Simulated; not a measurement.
# How TaC expands on heating

TaC in the cubic space group Fm3̄m, a = 4.440 Å. Computed with PBEsol phonons from the program in the quasi-harmonic approximation.

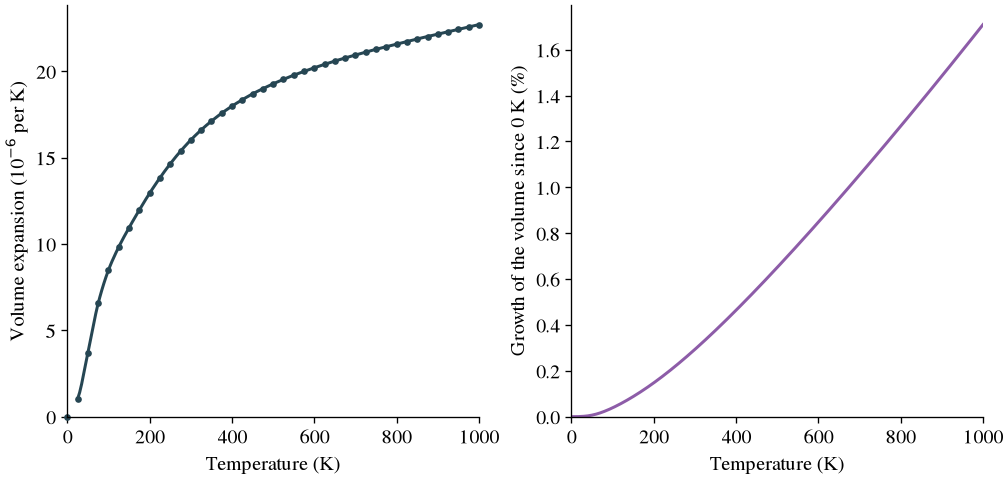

At 300 K the volume grows by 16.0 × 10⁻⁶ per kelvin, which is 5.3 × 10⁻⁶ for a length. From 0 to 1000 K the volume grows by 1.71 % in all. The quasi-harmonic approximation behind this lets the phonons depend on the volume and on nothing else, which fails near melting.

Cost of the run (DFPT phonons, PBEsol, TaC, 2 atoms, k-mesh 16×16×16, cutoff 420 eV, q-mesh 4×4×4): 3.9 min of wall time on 4 threads of Arm Neoverse V1, shared host.
